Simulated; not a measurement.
**Cl_C in SiC (P6_3mc): charge-transition levels and formation energies**

Charge states of Cl_C in SiC (P6_3mc), set against the band edges. Model: a cell of 108 host atoms with 1 C taken out and 1 Cl put in.

Main program and level: unnamed code; place-levels on r2SCAN runs: charge-transition levels and formation energies with image-charge correction and potential alignment at the atomic sites; PAW set soft_1.

The experiments to compare with:

For SiC, 6H (bulk crystal, literature), “Charge spill-out and work function of few-layer graphene on SiC(0001)” (2018, arxiv:1806.04908) quotes earlier work: band gap (indirect gap, experimental literature value) 3.03 eV [Literature value cited in passing in the theory part; temperature and measurement method …].

## Step 1: Set-up

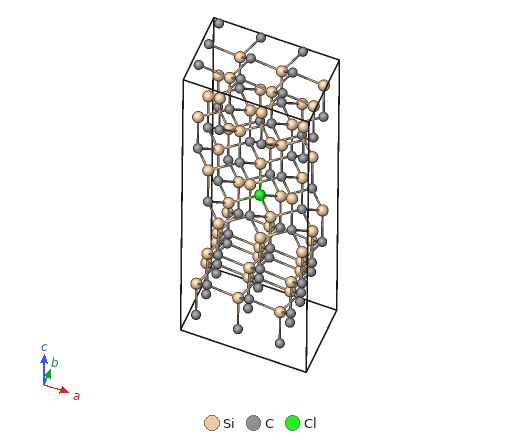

The starting structure, seen slightly off an axis (silicon light orange, carbon grey, chlorine green). Bonds to atoms that aren't drawn are left out. Some periodic images of atoms are drawn too.

The cell holds 108 atoms: 54 Si, 53 C and 1 Cl. Its edges and angles: a = 9.236 Å, b = 9.236 Å, c = 15.108 Å, α = 90.0°, β = 90.0°, γ = 120.0°. It derives from SiC (space group P6_3mc). Nearest the centre at fractional (0.556, 0.444, 0.542): Cl59 at 0.00 Å, Si89 at 1.89 Å, Si53 at 1.89 Å, Si101 at 1.89 Å, Si51 at 1.89 Å, C23 at 3.08 Å, C47 at 3.08 Å, C11 at 3.08 Å.

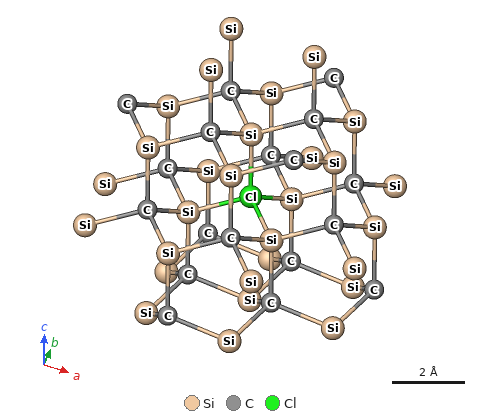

The atoms within 5 Å of the centre.

Screening for the image-charge correction: ε∞ = (7.09, 7.09, 7.35), ε0 = (10.43, 10.43, 10.95), computed on the host (DFPT, PBEsol, on the r2SCAN cell), and a cell off the functional's own equilibrium shifts the ionic part.

The cell's shortest repeat is 9.2 Å.

## Step 2: Charge states

Levels follow from differences of total energies between charge states, each relaxed by itself.

Random displacements of about 0.05 Å break the site symmetry at the start, so that the relaxation can reach a distorted minimum if there is one. Forces are taken at one point at (¼, ¼, ¼). The cell holds 1 electron more than the neutral one, with a uniform background that keeps it neutral on the whole.

The sampling was tested on the host first: at the k-points planned (1x1x1 shifted 0.25 0.25 0.25) its energy lies -0.041 eV an atom from the dense-mesh value, a large miss, so this sampling is coarse for the host.

One of the inputs; charge, spin and start change from state to state.

File qm1.relax/input.yaml:

```yaml
crystal:
  lattice:
    - [3.07866498, 0.0, 0.0]
    - [-1.53933249, 2.66620208, 0.0]
    - [0.0, 0.0, 15.1078644]
  atoms:
    - { symbol: Si, position: [0.33333333, 0.66666667, 0.8329854] }
    - { symbol: Si, position: [0.66666667, 0.33333333, 0.3329854] }
    - { symbol: Si, position: [0.66666667, 0.33333333, 0.66650102] }
    - { symbol: Si, position: [0.33333333, 0.66666667, 0.16650102] }
    - { symbol: Si, position: [0.0, 0.0, 0.49972248] }
    - { symbol: Si, position: [0.0, 0.0, 0.99972248] }
    - { symbol: C, position: [0.0, 0.0, 0.87436694] }
    - { symbol: C, position: [0.0, 0.0, 0.37436694] }
    - { symbol: C, position: [0.33333333, 0.66666667, 0.70799668] }
    - { symbol: C, position: [0.66666667, 0.33333333, 0.20799668] }
    - { symbol: C, position: [0.66666667, 0.33333333, 0.54152848] }
    - { symbol: C, position: [0.33333333, 0.66666667, 0.04152848] }
  supercell: [3, 3, 1]
  defects: [{ substitution: { at: 58, symbol: Cl } }]
total_charge: -1
basis:
  ecutwfc: 500
  xc_grid: 2
hamiltonian:
  xc: r2scan
  pseudopotentials: { kind: paw, paw: { folder: soft_1 } }
kpoints:
  mp_grid: { grid: [1, 1, 1], shift: [0.25, 0.25, 0.25] }
scf:
  occupations: { method: fixed }
  max_iter: 60
output:
  forces: true
  charged_corrections:
    epsilon: [7.09, 7.09, 7.35]
    static_epsilon: [10.43, 10.43, 10.95]
relax:
  f_tol: 0.02
  max_steps: 80
  random_displacement: { amplitude: 0.05, seed: 1512 }
checkpoint:
  write: "../qm1.relax.run"
  compress: false
  write_wavefunctions: true
  write_every: 100000
```

Launch:

```
> dft run input.yaml --threads 4 --pin off --max-ram 15073MiB --backend cpu --events-out ev --progress --plain --runs-dir out
```

Defect states can disperse in a cell of this size, so the energy is taken again at a 2×2×2 shifted mesh, on the relaxed structure.

The run of this state that the levels use, under r2SCAN:

File qm1.point/input.yaml:

```yaml
crystal:
  checkpoint: "../qm1.relax.run"
  host: checkpoint
total_charge: -1
basis:
  ecutwfc: 500
  xc_grid: 2
hamiltonian:
  xc: r2scan
  pseudopotentials: { kind: paw, paw: { folder: soft_1 } }
kpoints:
  mp_grid: { grid: [2, 2, 2], shift: [0.5, 0.5, 0.5] }
scf:
  occupations: { method: fermi_dirac, width: 0.01 }
  max_iter: 60
output:
  forces: true
  eigenvalues: true
  charged_corrections:
    epsilon: [7.09, 7.09, 7.35]
    static_epsilon: [10.43, 10.43, 10.95]
    defect_position: [0.555556, 0.444444, 0.541528]
  eigenstates: { localisation: true }
  populations: true
  band_densities: [{ bands: [v1, v1] }, { bands: [c1, c1] }]
  write_density: true
  write_potential: true
  volumetric_format: npy
  elf: true
checkpoint:
  read: "../qm1.relax.run"
  write: "../qm1.point.run"
  compress: false
  write_wavefunctions: false
  write_every: 100000
```

Relaxations under r2SCAN at one point at (¼, ¼, ¼); times on 4 threads of Intel Xeon 6975P-C (Granite Rapids), shared host:

```tsv
charge	moment (μB)	occupations	outcome	steps	largest displacement against the far atoms (Å)	time
−1	0	fixed	converged	15	0.71	2.9 min
0	1	fixed	converged	14	0.62	7.2 min
+1	0	fixed	converged	10	0.51	2.1 min
+2	1	fixed	converged	9	0.47	3.9 min
−1	2	fixed	converged	17	0.66	8.6 min
+1	2	fixed	converged	15	0.58	6.6 min
```

Single points under r2SCAN at a 2×2×2 shifted mesh; times on 4 threads of Intel Xeon 6975P-C (Granite Rapids), shared host:

```tsv
charge	moment (μB)	occupations	outcome	time
−1	0	fermi-dirac	converged	84 s
0	1	fermi-dirac	converged	3.5 min
+1	0	fermi-dirac	converged	79 s
+2	1	fermi-dirac	converged	3.3 min
−1	2	fermi-dirac	converged	3.5 min
+1	2	fermi-dirac	converged	3.4 min
```

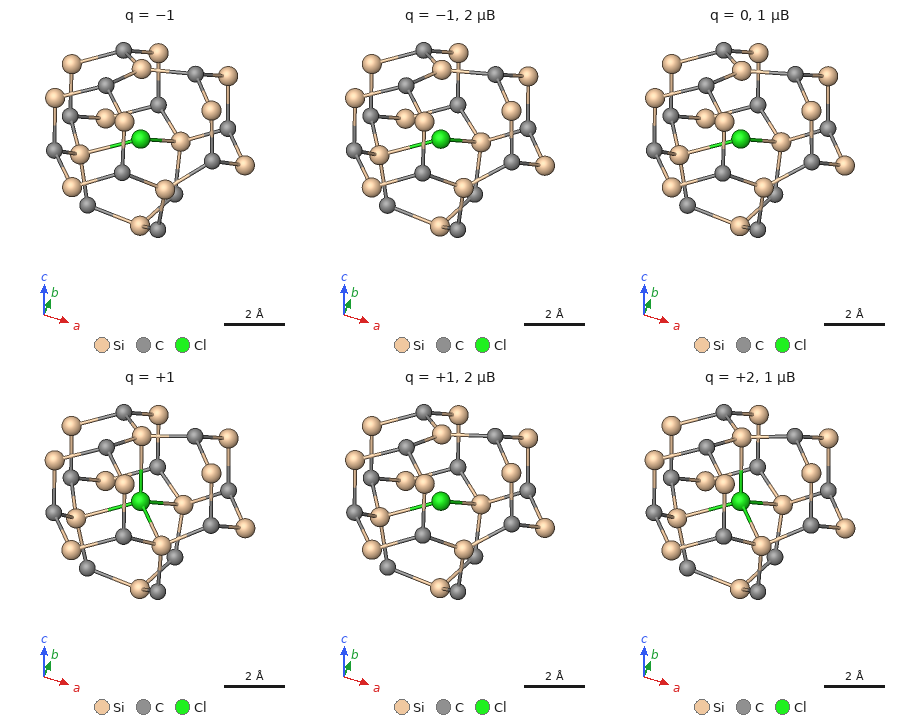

The structures near the centre after relaxation with r2SCAN, by charge.

Distances (Å) from Cl59 to the nearest atoms after relaxation with r2SCAN:

```tsv
charge	moment (μB)	1.	2.	3.	4.	5.	6.
−1	0	Si 2.20	Si 2.20	Si 2.56	Si 2.63	C 3.09	C 3.09
−1	2	Si 2.22	Si 2.23	Si 2.50	Si 2.53	C 3.09	C 3.09
0	1	Si 2.23	Si 2.23	Si 2.49	Si 2.50	C 3.09	C 3.09
+1	0	Si 2.27	Si 2.32	Si 2.33	Si 2.39	C 3.07	C 3.07
+1	2	Si 2.21	Si 2.22	Si 2.44	Si 2.49	C 3.09	C 3.09
+2	1	Si 2.27	Si 2.29	Si 2.30	Si 2.34	C 3.07	C 3.07
```

## Step 3: Levels against the band edges, r2SCAN

A charged cell interacts with its images and the background, and its potential has another zero than the host's. place-levels removes the first by a point-charge model, screened by the static dielectric constant since the ions have relaxed around the charge, and the second by comparing potentials at atoms far from the defect.

The host is a run of the defect-free crystal in the same cutoffs, grids and k-points, so that basis and sampling errors cancel in part in the differences. The host is run in a cell of 12 atoms on a matching mesh. Its band edges are searched through the zone by a band path, so the gap is smaller than, or equal to, that on the mesh. Chemical potentials are energies per atom of C (diamond) and Cl (Cl2 molecule), run with the same functional and cutoff. Carbon is taken as diamond, which semilocal functionals can put about 0.1 eV an atom over graphite.

File levels.point.yaml:

```yaml
host:
  run: host.point.run
states: [qm1.point.run, q0_M1.point.run, qp1.point.run, qp2_M1.point.run, qm1_M2.point.run, qp1_M2.point.run]
geometry_from:
  qm1.point.run: qm1.relax.run
  q0_M1.point.run: q0_M1.relax.run
  qp1.point.run: qp1.relax.run
  qp2_M1.point.run: qp2_M1.relax.run
  qm1_M2.point.run: qm1_M2.relax.run
  qp1_M2.point.run: qp1_M2.relax.run
  host.point.run: host.relax.run
chemical_potentials:
  C:
    energy: -251.553391
    dataset: "<sha256 of the dataset>"
  Cl:
    energy: -1083.515636
    dataset: "<sha256 of the dataset>"
epsilon: [7.09, 7.09, 7.35]
static_epsilon: [10.43, 10.43, 10.95]
vertical:
  - { from: qm1.point.run, to: qm1.point_neutral.run }
  - { from: qp1.point.run, to: qp1.point_neutral.run }
  - { from: qp2_M1.point.run, to: qp2_M1.point_neutral.run }
  - { from: qm1_M2.point.run, to: qm1_M2.point_neutral.run }
  - { from: qp1_M2.point.run, to: qp1_M2.point_neutral.run }
```

Launch:

```
> dft place-levels levels.point.yaml -- --threads 4 --pin off --max-ram 15073MiB
```

Numbers of over 12 decimals in the logs are rounded to 6 here.

Output:

```text
[... repeated set-up lines and file paths are left out, and long positions are rounded to six places ...]
(+2/+1) 1.623 eV above the valence edge, 0.745 eV under the conduction edge
(+1/0) 2.237 eV above the valence edge, 0.132 eV under the conduction edge
(0/-1) 2.527 eV above the valence edge (+2.528 eV without the band-filling correction), in the conduction band
formation energy of charge +2: +3.036 eV with the Fermi level at the valence edge
formation energy of charge +1: +4.659 eV with the Fermi level at the valence edge
formation energy of charge 0: +6.895 eV with the Fermi level at the valence edge
formation energy of charge -1: +9.423 eV with the Fermi level at the valence edge
vertical -1 to 0: no energy, since no alignment is typed
  the change from vertical[0].from (qm1.point.run) to vertical[0].to (qm1.point_neutral.run): by its spins about the atoms it stands at 0.582 0.416 0.719, with an rms radius of about 3.5 Å (1.8 1.7 2.5 Å across the planes of the cell's vectors); [...]
vertical +1 to 0: no energy, since no alignment is typed
  the change from vertical[1].from (qp1.point.run) to vertical[1].to (qp1.point_neutral.run): by its potential at epsilon [7.09, 7.09, 7.35] it stands at 0.750 0.255 0.425, with an rms radius of about 5.4 Å (2.7 2.7 3.8 Å across the planes of the cell's [...]
vertical +2 to 0: no energy, since no alignment is typed
  the change from vertical[2].from (qp2_M1.point.run) to vertical[2].to (qp2_M1.point_neutral.run): by its potential at epsilon [7.09, 7.09, 7.35] it stands at 0.628 0.371 0.526, with an rms radius of about 5.2 Å (2.6 2.6 3.6 Å across the planes of the cell's [...]
vertical -1 to 0: no energy, since no alignment is typed
  the change from vertical[3].from (qm1_M2.point.run) to vertical[3].to (qm1_M2.point_neutral.run): by its potential at epsilon [7.09, 7.09, 7.35] it stands at 0.597 0.414 0.273, with an rms radius of about 5.8 Å (3.0 3.1 3.9 Å across the planes of the cell's [...]
vertical +1 to 0: no energy, since no alignment is typed
  the change from vertical[4].from (qp1_M2.point.run) to vertical[4].to (qp1_M2.point_neutral.run): by its potential at epsilon [7.09, 7.09, 7.35] it stands at 0.638 0.361 0.579, with an rms radius of about 4.3 Å (2.5 2.5 2.4 Å across the planes of the cell's [...]
  edges by r2scan, gap 2.368 eV; the host is sampled to repeats of 18.47 Å
  the defect's cells are sampled to repeats of 18.47 Å, like sampling
  charge +2: -48979.7276 eV with its correction of +0.849 eV, at epsilon [10.43, 10.43, 10.95], aligned at sites: +0.0916 eV, mean over 69 atomic sites at or beyond 4.62 Å from the host's site at [0.5553, 0.4447, 0.5416] by the defect at [0.5556, 0.4444, [...]
  charge +1: -48968.6703 eV with its correction of +0.285 eV, at epsilon [10.43, 10.43, 10.95], aligned at sites: +0.1185 eV, mean over 69 atomic sites at or beyond 4.62 Å from the host's site at [0.5553, 0.4447, 0.5416] by the defect at [0.5556, 0.4444, [...]
  charge 0: +0.000 eV for its dipole among its images, -0.012 omitted
  charge -1: -48945.0376 eV with its correction of -0.043 eV, at epsilon [10.43, 10.43, 10.95], aligned at sites: +0.2093 eV, mean over 69 atomic sites at or beyond 4.62 Å from the host's site at [0.5553, 0.4447, 0.5416] by the defect at [0.5556, 0.4444, [...]
  charge +1: states[5] (qp1_M2.point.run) stands 0.221 eV higher, with a moment of 2.00 μB against 0.00
  charge -1: states[4] (qm1_M2.point.run) stands 0.215 eV higher, with a moment of 2.00 μB against 0.00
  states[4] (qm1_M2.point.run): levels filled in part (TS 0.006 eV): its energy is of no whole electron's
  of states[3] (qp2_M1.point.run): it parts from the run at its places by a charge that spreads by about 2.6 Å along one vector (1.4 Å or more is wide), by its potential at epsilon [7.09, 7.09, 7.35], taken for that of held ions (one typed too small widens [...]
  of states[2] (qp1.point.run): it parts from the run at its places by a charge that spreads by about 2.7 Å along one vector (1.4 Å or more is wide), by its potential at epsilon [7.09, 7.09, 7.35], taken for that of held ions (one typed too small widens it), [...]
  of states[1] (q0_M1.point.run): its alignment with the host at atomic sites is doubtful: the mean over the far sites moves by -0.0704 eV from their farther parts to their nearer, more than 0.05 eV. [...]
  of states[0] (qm1.point.run): it parts from the run at its places by a charge that spreads by about 1.8 Å along one vector (1.4 Å or more is wide), by the spins about the atoms, where the cell does not tell a trapped carrier from a band state. [...]
  of states[5] (qp1_M2.point.run): it parts from the run at its places by a charge that spreads by about 2.5 Å along one vector (1.4 Å or more is wide), by its potential at epsilon [7.09, 7.09, 7.35], taken for that of held ions (one typed too small widens [...]
  of states[4] (qm1_M2.point.run): it parts from the run at its places by a charge that spreads by about 3.1 Å along one vector (1.4 Å or more is wide), by its potential at epsilon [7.09, 7.09, 7.35], taken for that of held ions (one typed too small widens [...]
  of vertical[0].from (qm1.point.run): its sublattices stand up to 0.0316 Å off the host's, which by the two runs' forces adds about +0.02 eV to its energy against the host's, and moves the band edges: relax the crystal first, and build the cells on it; [...]
  of vertical[0].to (qm1.point_neutral.run): stability_check_not_made
  of vertical[1].from (qp1.point.run): its sublattices stand up to 0.0356 Å off the host's, which by the two runs' forces adds about +0.02 eV to its energy against the host's, and moves the band edges: relax the crystal first, and build the cells on it; [...]
  vertical[1].to (qp1.point_neutral.run): levels filled in part (TS 0.004 eV): its energy is of no whole electron's
  of vertical[1].to (qp1.point_neutral.run): its moments are held at its close (magnetization.spin_locking), by a field of 0.011 eV a Bohr magneton, and its energy and levels are of the state that this holds: a run that lets them go can end lower; [...]
  of vertical[2].from (qp2_M1.point.run): its sublattices stand up to 0.0392 Å off the host's, which by the two runs' forces adds about +0.01 eV to its energy against the host's, and moves the band edges: relax the crystal first, and build the cells on it; [...]
  vertical[2].to (qp2_M1.point_neutral.run): levels filled in part (TS 0.002 eV): its energy is of no whole electron's
  of vertical[2].to (qp2_M1.point_neutral.run): its moments are held at its close (magnetization.spin_locking), by a field of 0.023 eV a Bohr magneton, and its energy and levels are of the state that this holds: a run that lets them go can end lower; [...]
  vertical[3].from (qm1_M2.point.run): levels filled in part (TS 0.006 eV): its energy is of no whole electron's
  of vertical[3].from (qm1_M2.point.run): its sublattices stand up to 0.0401 Å off the host's, which by the two runs' forces adds about +0.05 eV to its energy against the host's, and moves the band edges: relax the crystal first, and build the cells on it; [...]
  of vertical[3].to (qm1_M2.point_neutral.run): stability_check_not_made
  of vertical[4].from (qp1_M2.point.run): its sublattices stand up to 0.0329 Å off the host's, which by the two runs' forces adds about +0.01 eV to its energy against the host's, and moves the band edges: relax the crystal first, and build the cells on it; [...]
  of vertical[4].to (qp1_M2.point_neutral.run): stability_check_not_made
```

It took 0.68 s on 4 threads of Intel Xeon 6975P-C (Granite Rapids), shared host.

(Continued in part 2 of 2.)

[Logs are printed without paths, hosts, clocks, repeated set-up lines and the standing remarks that a program may print on its own settings, such as how far it seeks lower states.]

[Hosts, paths, dates, database ids (printed as entryN), source tags and the programs' standing remarks are cut or masked in the printed files.]

[Where a table of states has a column of steps, it counts the stored structures, which are thinned; the runs took as many ionic steps or more.]

[A defect's name tells the site on which it was built; relaxed atoms can leave that site.]

[For some hosts the program warned that the k-mesh of the response run may be too coarse for force constants and the static dielectric constant; such warnings are not shown here.]
